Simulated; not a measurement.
# Energy along a hop: V_H in BaH₂

An H vacancy in BaH₂ (Pnma), in a supercell of 48 atoms with charge +1. A path for an H atom between two relaxed sites was found by the nudged elastic band method with three images, the highest of which climbs to the saddle (LDA). Points are images; the line only guides the eye.

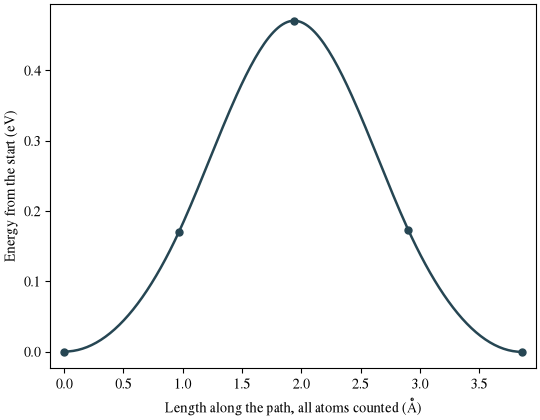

The barrier is 0.47 eV, the same both ways to within 0.01 eV. At the highest image the moving H atom is 2.46 Å from its nearest neighbour, a Ba atom, against 2.54 Å at the start. With an assumed attempt frequency of 10¹³ per second, that means about 1.8 × 10⁸ hops per second at 500 K. Charged cells stand in a uniform background.

Values given without a source come from calculations.

The run (nudged elastic band, LDA, Ba16H31, 47 atoms, charge +1, k-mesh 1×1×1, cutoff 420 eV) took 2.7 min on 4 threads of Intel Xeon 6975P-C (Granite Rapids), shared host.
